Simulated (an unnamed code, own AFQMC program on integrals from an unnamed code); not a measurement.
# CH₃Ge+ (singlet): quantum Monte Carlo beside coupled cluster, cc-pVDZ

How near does AFQMC come to the top of the ladder for CH₃Ge+ (singlet)?

Method: cc-pVDZ, frozen cores; program: unnamed code, Gaussian basis, and an in-house AFQMC program on its integrals; all values are calculated.

To be run: PBE (unrestricted); r2SCAN (unrestricted); PBE0 (unrestricted); B3LYP (unrestricted); wB97M-V (unrestricted); B2PLYP (unrestricted); CCSD(T) on RHF; CCSDT(Q) on RHF; CCSD(T) on RHF; CCSD(T) on RHF; Phaseless AFQMC, CISD trial on RHF; Phaseless AFQMC, single-determinant trial on RHF; Free-projection AFQMC, CISD trial on RHF; UHF.

3 further runs of the same task are left out: 3 that didn't finish.

## 1. The system

The geometry is a PBE0/def2-TZVP stationary point (not a proven minimum) of the parent state, kept for this charge and spin. No spin-orbit coupling is included. The filled d shell of Ge may be among the frozen orbitals whatever the setting's name suggests; the logs give the count.

5 atoms, charge 1, spin multiplicity 1.

Atoms are counted from 1 here; the program's logs count them from 0.

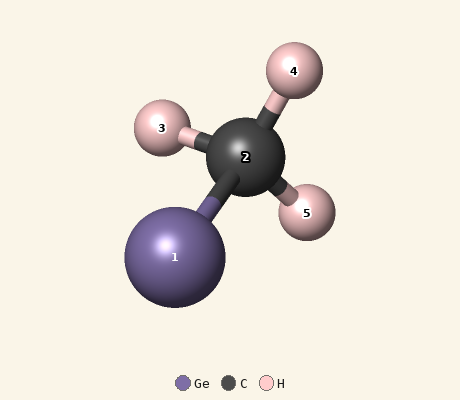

The structure; germanium purple, carbon dark grey, hydrogen pink; atoms are numbered from 1 in the order of the file.

## 2. PBE (unrestricted)

Input file in.yaml:

```yaml
crystal:
  periodic: [false, false, false]
  atoms:
    - {symbol: Ge, position_ang: [0.000048, 0.000000, 0.354437]}
    - {symbol: C, position_ang: [0.010265, 0.000000, -1.634875]}
    - {symbol: H, position_ang: [-1.051269, -0.000009, -1.923563]}
    - {symbol: H, position_ang: [0.462733, 0.894528, -2.069318]}
    - {symbol: H, position_ang: [0.462748, -0.894520, -2.069318]}
basis:
  gaussian: {orbitals: cc-pVDZ}
total_charge: 1
magnetization: {spin_polarized: true, initial_magnetization: 0}
hamiltonian: {xc: {name: PBE}}
output: {orbitals: {seedname: orbitals}}
```

Command:

```sh
$ dft run in.yaml --threads 1 --pin off --events-out ev --progress --plain --max-ram 1843MiB
```

The program printed:

```text
Functional definition: PBE
  name "PBE"
  cite "Perdew, Burke & Ernzerhof, Phys. Rev. Lett. 77, 3865 (1996) doi:10.1103/PhysRevLett.77.3865"
  parent pbe
  parameter kappa = 0.804
  parameter beta = 0.06672455060314922
  exchange = pbe_x(kappa = kappa, mu = beta*pi^2/3)
  correlation = pbe_c(beta = beta)
729 factors; their error is unknown
mean field evaluation 1: about -57565.1970 eV, gradient 6.0e1 eV
mean field evaluation 2: about -57428.9468 eV, gradient 1.0e2 eV
mean field evaluation 4: about -57584.1801 eV, gradient 7.8e0 eV
mean field evaluation 8: about -57584.4827 eV, gradient 1.0e-1 eV
mean field evaluation 16: about -57584.4685 eV, gradient 4.1e-5 eV
mean field -57584.46846650 eV, -2116.1901839893 hartree, gradient 4.1e-5 eV, S^2 0.000000; 0 other end points of the search recorded, 0 dependent functions left out
reference -57584.46849454 eV, -2116.1901850197 hartree; 20, 20 occupied and 36, 36 virtual orbitals, 729 factors
Total energy: -57584.46849454 eV, -2116.1901850197 hartree
```

It took 1.6 s on 1 thread of Arm Neoverse V1, shared host; peak memory 0.32 GiB.

From the report: ⟨S²⟩ of the determinant 0.000 (pure singlet: 0.00).

## 3. r2SCAN (unrestricted)

in.yaml, as its differences from that of step 2:

```diff
@@ -12,3 +12,2 @@
 magnetization: {spin_polarized: true, initial_magnetization: 0}
-hamiltonian: {xc: {name: PBE}}
-output: {orbitals: {seedname: orbitals}}
+hamiltonian: {xc: {name: r2SCAN}}
```

Same command.

The program printed:

```text
Functional definition: r2SCAN
  name "r2SCAN"
  cite "Furness, Kaplan, Ning, Perdew & Sun, J. Phys. Chem. Lett. 11, 8208 (2020) doi:10.1021/acs.jpclett.0c02405"
  cite "Furness, Kaplan, Ning, Perdew & Sun, J. Phys. Chem. Lett. 11, 9248 (2020) doi:10.1021/acs.jpclett.0c03077"
  parent r2scan
  parameter k0 = 0.174
  parameter k1 = 0.065
  parameter a1 = 4.9479
  exchange = r2scan_x(k0 = k0, k1 = k1, a1 = a1)
  correlation = r2scan_c
729 factors; their error is unknown
mean field evaluation 1: about -57577.2512 eV, gradient 5.5e1 eV
mean field evaluation 2: about -57453.3834 eV, gradient 1.0e2 eV
mean field evaluation 4: about -57593.2006 eV, gradient 5.7e0 eV
mean field evaluation 8: about -57593.3692 eV, gradient 7.0e-2 eV
mean field evaluation 16: about -57593.3574 eV, gradient 5.2e-5 eV
mean field -57593.35739865 eV, -2116.5168462206 hartree, gradient 5.2e-5 eV, S^2 0.000000; 2 other end points of the search recorded, 0 dependent functions left out
reference -57593.35740776 eV, -2116.5168465553 hartree; 20, 20 occupied and 36, 36 virtual orbitals, 729 factors
Total energy: -57593.35740776 eV, -2116.5168465553 hartree
```

It took 4.9 s on 1 thread of Arm Neoverse V1, shared host; peak memory 0.32 GiB.

From the report: ⟨S²⟩ of the determinant 0.000 (pure singlet: 0.00).

## 4. PBE0 (unrestricted)

in.yaml, as its differences from that of step 3:

```diff
@@ -12,2 +12,3 @@
 magnetization: {spin_polarized: true, initial_magnetization: 0}
-hamiltonian: {xc: {name: r2SCAN}}
+hamiltonian: {xc: {name: PBE0}}
+output: {orbitals: {seedname: orbitals}}
```

Same command.

The program printed:

```text
Functional definition: PBE0
  name "PBE0"
  cite "Adamo & Barone, J. Chem. Phys. 110, 6158 (1999) doi:10.1063/1.478522"
  cite "Perdew, Burke & Ernzerhof, Phys. Rev. Lett. 77, 3865 (1996) doi:10.1103/PhysRevLett.77.3865"
  parent pbe
  parameter a = 0.25
  parameter kappa = 0.804
  parameter beta = 0.06672455060314922
  exchange = (1 - a)*pbe_x(kappa = kappa, mu = beta*pi^2/3) + a*exact_x
  correlation = pbe_c(beta = beta)
589 factors; integrals over basis functions are off by at most 9.8e-4 eV
mean field evaluation 1: about -57572.0810 eV, gradient 5.1e1 eV
mean field evaluation 2: about -57492.1091 eV, gradient 1.0e2 eV
mean field evaluation 4: about -57585.9547 eV, gradient 3.4e0 eV
mean field evaluation 8: about -57586.0822 eV, gradient 1.4e-1 eV
mean field evaluation 16: about -57586.0823 eV, gradient 8.8e-5 eV
mean field -57586.08234584 eV, -2116.2494929610 hartree, gradient 8.8e-5 eV, S^2 0.000000; 2 other end points of the search recorded, 0 dependent functions left out
reference -57586.08236637 eV, -2116.2494937157 hartree; 20, 20 occupied and 36, 36 virtual orbitals, 589 factors
Total energy: -57586.08236637 eV, -2116.2494937157 hartree
```

Run time: 2.5 s. Hardware: 1 thread of Arm Neoverse V1, shared host; peak memory 0.32 GiB.

From the report: ⟨S²⟩ of the determinant 0.000 (pure singlet: 0.00).

## 5. B3LYP (unrestricted)

in.yaml, as its differences from that of step 4:

```diff
@@ -12,3 +12,2 @@
 magnetization: {spin_polarized: true, initial_magnetization: 0}
-hamiltonian: {xc: {name: PBE0}}
-output: {orbitals: {seedname: orbitals}}
+hamiltonian: {xc: {name: B3LYP}}
```

The command is unchanged.

The program printed:

```text
Functional definition: B3LYP
  name "B3LYP"
  cite "Stephens, Devlin, Chabalowski & Frisch, J. Phys. Chem. 98, 11623 (1994) doi:10.1021/j100096a001"
  cite "Becke, Phys. Rev. A 38, 3098 (1988) doi:10.1103/PhysRevA.38.3098"
  cite "Lee, Yang & Parr, Phys. Rev. B 37, 785 (1988) doi:10.1103/PhysRevB.37.785"
  cite "Vosko, Wilk & Nusair, Can. J. Phys. 58, 1200 (1980) doi:10.1139/p80-159"
  parameter a0 = 0.2
  parameter ax = 0.72
  parameter ac = 0.81
  exchange = (1 - a0 - ax)*slater_x + ax*b88_x + a0*exact_x
  correlation = (1 - ac)*vwn_rpa_c + ac*lyp_c
589 factors; integrals over basis functions are off by at most 9.8e-4 eV
mean field evaluation 1: about -57580.0749 eV, gradient 5.5e1 eV
mean field evaluation 2: about -57475.8806 eV, gradient 1.0e2 eV
mean field evaluation 4: about -57595.8424 eV, gradient 4.2e0 eV
mean field evaluation 8: about -57595.9841 eV, gradient 4.4e-2 eV
mean field evaluation 16: about -57595.9842 eV, gradient 1.3e-5 eV
mean field -57595.98416111 eV, -2116.6133779606 hartree, gradient 1.3e-5 eV, S^2 0.000000; 0 other end points of the search recorded, 0 dependent functions left out
reference -57595.98435399 eV, -2116.6133850487 hartree; 20, 20 occupied and 36, 36 virtual orbitals, 589 factors
Total energy: -57595.98435399 eV, -2116.6133850487 hartree
```

Wall time 2.2 s (1 thread of Arm Neoverse V1, shared host); peak memory 0.32 GiB.

From the report: ⟨S²⟩ of the determinant 0.000 (pure singlet: 0.00).

## 6. wB97M-V (unrestricted)

in.yaml, as its differences from that of step 5:

```diff
@@ -12,2 +12,3 @@
 magnetization: {spin_polarized: true, initial_magnetization: 0}
-hamiltonian: {xc: {name: B3LYP}}
+hamiltonian: {xc: {name: wB97M-V}}
+output: {orbitals: {seedname: orbitals}}
```

The command is unchanged.

The program printed:

```text
Functional definition: wB97M-V
  name "wB97M-V"
  cite "Mardirossian & Head-Gordon, J. Chem. Phys. 144, 214110 (2016) doi:10.1063/1.4952647"
  cite "Becke, J. Chem. Phys. 107, 8554 (1997) doi:10.1063/1.475007"
  cite "Vydrov & Van Voorhis, J. Chem. Phys. 133, 244103 (2010) doi:10.1063/1.3521275"
  # Of w^i u^j: cxij and so on, Table III.
  parameter omega = 0.3/bohr
  parameter cx = 0.15
  parameter cx01 = 1.007
  parameter cx10 = 0.259
  parameter css00 = 0.443
  parameter css04 = -1.437
  parameter css10 = -4.535
  parameter css20 = -3.390
  parameter css43 = 4.278
  parameter cos00 = 1.000
  parameter cos10 = 1.358
  parameter cos20 = 2.924
  parameter cos21 = -8.812
  parameter cos60 = -1.390
  parameter cos61 = 9.142
  parameter b = 6.0
  parameter c = 0.01
  gx(w, u) = 1 - cx + cx01*u + cx10*w
  gss(w, u) = css00 + css04*u^4 + css10*w + css20*w^2 + css43*w^4*u^3
  gos(w, u) = cos00 + cos10*w + (cos20 + cos21*u)*w^2 + (cos60 + cos61*u)*w^6
  exchange = spin_sum(e_x_unif_sr(omega)*gx(b97_w, b97_u_x)) + cx*exact_x_sr(omega) + exact_x_lr(omega)
  correlation = spin_sum(e_c_pw_mod_same_spin*gss(b97_w, b97_u_same))
      + integral(e_c_pw_mod_opposite_spin*gos(b97_w_opposite, b97_u_opposite)) + vv10(b, c)
589 factors; integrals over basis functions are off by at most 9.8e-4 eV
181 factors; integrals over basis functions are off by at most 4.3e-6 eV
mean field evaluation 1: about -57580.8438 eV, gradient 4.3e1 eV
mean field evaluation 2: about -57581.1949 eV, gradient 4.0e1 eV
mean field evaluation 4: about -57590.7932 eV, gradient 6.5e-1 eV
mean field evaluation 8: about -57590.8356 eV, gradient 4.8e-2 eV
mean field evaluation 16: about -57590.8357 eV, gradient 1.1e-4 eV
mean field -57590.83566854 eV, -2116.4241743483 hartree, gradient 3.0e-5 eV, S^2 0.000000; 0 other end points of the search recorded, 0 dependent functions left out
reference -57590.83570093 eV, -2116.4241755389 hartree; 20, 20 occupied and 36, 36 virtual orbitals, 589 factors
Total energy: -57590.83570093 eV, -2116.4241755389 hartree
```

Run time: 11 s. Hardware: 1 thread of Arm Neoverse V1, shared host; peak memory 0.32 GiB.

From the report: ⟨S²⟩ of the determinant 0.000 (pure singlet: 0.00).

## 7. B2PLYP (unrestricted)

in.yaml, as its differences from that of step 6:

```diff
@@ -12,3 +12,3 @@
 magnetization: {spin_polarized: true, initial_magnetization: 0}
-hamiltonian: {xc: {name: wB97M-V}}
-output: {orbitals: {seedname: orbitals}}
+hamiltonian: {xc: {name: B2PLYP}}
+correlation: {electrons: outside_noble_gas}
```

Same command.

The program printed:

```text
Functional definition: B2PLYP
  name "B2PLYP"
  cite "Grimme, J. Chem. Phys. 124, 034108 (2006) doi:10.1063/1.2148954"
  cite "Becke, Phys. Rev. A 38, 3098 (1988) doi:10.1103/PhysRevA.38.3098"
  cite "Lee, Yang & Parr, Phys. Rev. B 37, 785 (1988) doi:10.1103/PhysRevB.37.785"
  parameter a = 0.53
  parameter c = 0.27
  exchange = (1 - a)*b88_x + a*exact_x
  correlation = (1 - c)*lyp_c + c*(mp2_os + mp2_ss)
589 factors; integrals over basis functions are off by at most 9.8e-4 eV
mean field evaluation 1: about -57569.9059 eV, gradient 4.4e1 eV
mean field evaluation 2: about -57569.9036 eV, gradient 4.4e1 eV
mean field evaluation 4: about -57580.0781 eV, gradient 4.2e0 eV
mean field evaluation 8: about -57580.2244 eV, gradient 4.3e-2 eV
mean field evaluation 16: about -57580.2244 eV, gradient 2.9e-6 eV
mean field evaluation 32: about -57580.1986 eV, gradient 7.7e-1 eV
mean field -57580.22438627 eV, -2116.0342169175 hartree, gradient 2.9e-6 eV, S^2 0.000000; 6 other end points of the search recorded, 0 dependent functions left out
15 core orbitals not correlated: weight in the atoms' cores, before any rotation towards them, 0.999 or more for the frozen orbitals, at most 0.000 for the correlated occupied ones
reference -57580.22450756 eV, -2116.0342213749 hartree; 5, 5 occupied and 36, 36 virtual orbitals, 589 factors
second order -6.75246309 eV of doubles, -0.00000000 eV of singles
Total energy: -57582.04767260 eV, -2116.1012214542 hartree
```

It took 4.4 s on 1 thread of Arm Neoverse V1, shared host; peak memory 0.32 GiB.

From the report: ⟨S²⟩ of the determinant 0.000 (pure singlet: 0.00).

## 8. CCSD(T) on RHF

in.yaml, as its differences from that of step 7:

```diff
@@ -11,4 +11,3 @@
 total_charge: 1
-magnetization: {spin_polarized: true, initial_magnetization: 0}
-hamiltonian: {xc: {name: B2PLYP}}
-correlation: {electrons: outside_noble_gas}
+magnetization: {spin_polarized: false}
+correlation: {method: ccsd_t, electrons: outside_noble_gas, hamiltonian_folder: ham}
```

Same command.

The program printed:

```text
Functional definition: HF
  name "HF"
  cite "Fock, Z. Phys. 61, 126 (1930) doi:10.1007/BF01340294"
  parent pbe
  exchange = exact_x
  correlation = 0
589 factors; integrals over basis functions are off by at most 9.8e-4 eV
mean field evaluation 1: about -57537.2906 eV, gradient 4.4e1 eV
mean field evaluation 2: about -57537.2915 eV, gradient 4.4e1 eV
mean field evaluation 4: about -57542.8738 eV, gradient 2.6e0 eV
mean field evaluation 8: about -57542.9249 eV, gradient 2.8e-4 eV
mean field evaluation 16: about -57542.9248 eV, gradient 1.7e-1 eV
mean field -57542.92489456 eV, -2114.6634858797 hartree, gradient 1.9e-6 eV, S^2 0.000000; 0 other end points of the search recorded, 0 dependent functions left out
15 core orbitals not correlated: weight in the atoms' cores, before any rotation towards them, 0.999 or more for the frozen orbitals, at most 0.000 for the correlated occupied ones
reference -57542.92489456 eV, -2114.6634858797 hartree; 5, 5 occupied and 36, 36 virtual orbitals, 589 factors
second order -5.41639405 eV of doubles, -0.00000000 eV of singles
cycle   1  -6.00724474 eV  change   -5.9e-1 eV  update   7.0e-2
cycle   2  -6.26546946 eV  change   -2.6e-1 eV  update   2.6e-2
cycle   3  -6.29726796 eV  change   -3.2e-2 eV  update   9.0e-3
cycle   4  -6.29474999 eV  change    2.5e-3 eV  update   2.5e-3
cycle   5  -6.29423642 eV  change    5.1e-4 eV  update   8.2e-4
cycle   6  -6.29401591 eV  change    2.2e-4 eV  update   2.9e-4
cycle   7  -6.29394336 eV  change    7.3e-5 eV  update   9.0e-5
cycle   8  -6.29396021 eV  change   -1.7e-5 eV  update   3.4e-5
cycle   9  -6.29396051 eV  change   -3.0e-7 eV  update   1.5e-5
cycle  10  -6.29395913 eV  change    1.4e-6 eV  update   8.3e-6
perturbative correction -0.17000036 eV, -0.0062473980 hartree
Total energy: -57549.38885405 eV, -2114.9010320094 hartree
```

Run time: 0.96 s. Hardware: 1 thread of Arm Neoverse V1, shared host; peak memory 0.32 GiB.

From the report: correlation -6.4640 eV; T1 0.013; largest double amplitude 0.06.

This run also writes the integrals to the folder ham.

## 9. CCSDT(Q) on RHF

in.yaml, as its differences from that of step 8:

```diff
@@ -12,2 +12,2 @@
 magnetization: {spin_polarized: false}
-correlation: {method: ccsd_t, electrons: outside_noble_gas, hamiltonian_folder: ham}
+correlation: {method: ccsdt_q, electrons: outside_noble_gas}
```

Launched as before.

The program printed:

```text
Functional definition: HF
  name "HF"
  cite "Fock, Z. Phys. 61, 126 (1930) doi:10.1007/BF01340294"
  parent pbe
  exchange = exact_x
  correlation = 0
1091 factors; integrals over basis functions are off by at most 1.7e-7 eV
mean field evaluation 1: about -57537.2646 eV, gradient 4.4e1 eV
mean field evaluation 2: about -57537.3044 eV, gradient 4.4e1 eV
mean field evaluation 4: about -57542.8657 eV, gradient 2.6e0 eV
mean field evaluation 8: about -57542.9250 eV, gradient 2.5e-4 eV
mean field evaluation 16: about -57542.8953 eV, gradient 1.7e-1 eV
mean field -57542.92495764 eV, -2114.6634881979 hartree, gradient 1.5e-6 eV, S^2 0.000000; 0 other end points of the search recorded, 0 dependent functions left out
15 core orbitals not correlated: weight in the atoms' cores, before any rotation towards them, 0.999 or more for the frozen orbitals, at most 0.000 for the correlated occupied ones
reference -57542.92495764 eV, -2114.6634881979 hartree; 5, 5 occupied and 36, 36 virtual orbitals, 1091 factors
second order -5.41641539 eV of doubles, -0.00000000 eV of singles
cycle   1  -6.00723663 eV  change   -5.9e-1 eV  update   7.8e-2
cycle   2  -6.39830561 eV  change   -3.9e-1 eV  update   3.3e-2
cycle   3  -6.49823724 eV  change   -1.0e-1 eV  update   1.7e-2
cycle   4  -6.48591461 eV  change    1.2e-2 eV  update   4.8e-3
cycle   5  -6.48218154 eV  change    3.7e-3 eV  update   2.8e-3
cycle   6  -6.48331143 eV  change   -1.1e-3 eV  update   8.5e-4
cycle   7  -6.48306447 eV  change    2.5e-4 eV  update   4.0e-4
cycle   8  -6.48297163 eV  change    9.3e-5 eV  update   1.5e-4
cycle   9  -6.48306975 eV  change   -9.8e-5 eV  update   5.6e-5
cycle  10  -6.48306527 eV  change    4.5e-6 eV  update   2.6e-5
cycle  11  -6.48304784 eV  change    1.7e-5 eV  update   1.5e-5
cycle  12  -6.48305109 eV  change   -3.3e-6 eV  update   9.0e-6
cycle  13  -6.48305293 eV  change   -1.8e-6 eV  update   3.5e-6
cycle  14  -6.48305757 eV  change   -4.6e-6 eV  update   1.3e-6
cycle  15  -6.48305878 eV  change   -1.2e-6 eV  update   5.6e-7
cycle  16  -6.48305896 eV  change   -1.8e-7 eV  update   1.9e-7
perturbative correction -0.01029800 eV, -0.0003784446 hartree
Total energy: -57549.41831460 eV, -2114.9021146649 hartree
```

It took 7.5 s on 1 thread of Arm Neoverse V1, shared host; peak memory 0.32 GiB.

From the report: correlation -6.4934 eV; T1 0.013; largest double amplitude 0.06.

## 10. CCSD(T) on RHF

in.yaml, as its differences from that of step 9:

```diff
@@ -9,5 +9,5 @@
 basis:
-  gaussian: {orbitals: cc-pVDZ}
+  gaussian: {orbitals: def2-TZVPP}
 total_charge: 1
 magnetization: {spin_polarized: false}
-correlation: {method: ccsdt_q, electrons: outside_noble_gas}
+correlation: {method: ccsd_t, electrons: outside_noble_gas}
```

The command is unchanged.

The program printed:

```text
Functional definition: HF
  name "HF"
  cite "Fock, Z. Phys. 61, 126 (1930) doi:10.1007/BF01340294"
  parent pbe
  exchange = exact_x
  correlation = 0
731 factors; integrals over basis functions are off by at most 1.2e-3 eV
mean field evaluation 1: about -57537.4945 eV, gradient 5.0e1 eV
mean field evaluation 2: about -57537.5432 eV, gradient 5.0e1 eV
mean field evaluation 4: about -57544.0977 eV, gradient 3.5e0 eV
mean field evaluation 8: about -57544.1699 eV, gradient 4.1e-1 eV
mean field evaluation 16: about -57537.4924 eV, gradient 5.0e1 eV
mean field -57544.17122612 eV, -2114.7092877198 hartree, gradient 2.6e-6 eV, S^2 0.000000; 0 other end points of the search recorded, 0 dependent functions left out
15 core orbitals not correlated: weight in the atoms' cores, before any rotation towards them, 1.000 or more for the frozen orbitals, at most 0.000 for the correlated occupied ones
reference -57544.17122612 eV, -2114.7092877198 hartree; 5, 5 occupied and 101, 101 virtual orbitals, 731 factors
second order -6.58122738 eV of doubles, -0.00000000 eV of singles
cycle   1  -7.06522079 eV  change   -4.8e-1 eV  update   6.8e-2
cycle   2  -7.31114230 eV  change   -2.5e-1 eV  update   2.5e-2
cycle   3  -7.34933883 eV  change   -3.8e-2 eV  update   1.0e-2
cycle   4  -7.34534545 eV  change    4.0e-3 eV  update   2.5e-3
cycle   5  -7.34486422 eV  change    4.8e-4 eV  update   9.2e-4
cycle   6  -7.34468020 eV  change    1.8e-4 eV  update   3.1e-4
cycle   7  -7.34459921 eV  change    8.1e-5 eV  update   9.7e-5
cycle   8  -7.34462326 eV  change   -2.4e-5 eV  update   3.2e-5
cycle   9  -7.34462229 eV  change    9.7e-7 eV  update   1.0e-5
perturbative correction -0.26403720 eV, -0.0097031882 hartree
Total energy: -57551.77988562 eV, -2114.9889007990 hartree
```

It took 3.6 s on 1 thread of Arm Neoverse V1, shared host; peak memory 0.35 GiB.

From the report: correlation -7.6087 eV; T1 0.013; largest double amplitude 0.06.

## 11. CCSD(T) on RHF

in.yaml, as its differences from that of step 10:

```diff
@@ -9,3 +9,3 @@
 basis:
-  gaussian: {orbitals: def2-TZVPP}
+  gaussian: {orbitals: "def2-QZVPP.json"}
 total_charge: 1
```

Same command.

The program printed:

```text
Functional definition: HF
  name "HF"
  cite "Fock, Z. Phys. 61, 126 (1930) doi:10.1007/BF01340294"
  parent pbe
  exchange = exact_x
  correlation = 0
1473 factors; integrals over basis functions are off by at most 9.0e-4 eV
mean field evaluation 1: about -57538.0705 eV, gradient 5.3e1 eV
mean field evaluation 2: about -57538.1101 eV, gradient 5.3e1 eV
mean field evaluation 4: about -57545.2823 eV, gradient 3.8e0 eV
mean field evaluation 8: about -57545.3612 eV, gradient 4.9e-1 eV
mean field evaluation 16: about -57538.0683 eV, gradient 5.3e1 eV
mean field -57545.36293484 eV, -2114.7530822074 hartree, gradient 1.9e-6 eV, S^2 0.000000; 0 other end points of the search recorded, 0 dependent functions left out
15 core orbitals not correlated: weight in the atoms' cores, before any rotation towards them, 1.000 or more for the frozen orbitals, at most 0.000 for the correlated occupied ones
reference -57545.36293484 eV, -2114.7530822074 hartree; 5, 5 occupied and 216, 216 virtual orbitals, 1473 factors
second order -6.99093018 eV of doubles, -0.00000000 eV of singles
cycle   1  -7.38014813 eV  change   -3.9e-1 eV  update   6.8e-2
cycle   2  -7.62777810 eV  change   -2.5e-1 eV  update   2.5e-2
cycle   3  -7.66998702 eV  change   -4.2e-2 eV  update   1.1e-2
cycle   4  -7.66463814 eV  change    5.3e-3 eV  update   2.5e-3
cycle   5  -7.66435753 eV  change    2.8e-4 eV  update   9.5e-4
cycle   6  -7.66427562 eV  change    8.2e-5 eV  update   3.2e-4
cycle   7  -7.66413897 eV  change    1.4e-4 eV  update   1.0e-4
cycle   8  -7.66416728 eV  change   -2.8e-5 eV  update   3.3e-5
cycle   9  -7.66417048 eV  change   -3.2e-6 eV  update   9.6e-6
perturbative correction -0.28897748 eV, -0.0106197264 hartree
Total energy: -57553.31608280 eV, -2115.0453550040 hartree
```

It took 6 min on 1 thread of Arm Neoverse V1, shared host; peak memory 1.4 GiB.

From the report: correlation -7.9531 eV; T1 0.013; largest double amplitude 0.06.

(Continued in part 2 of 2.)
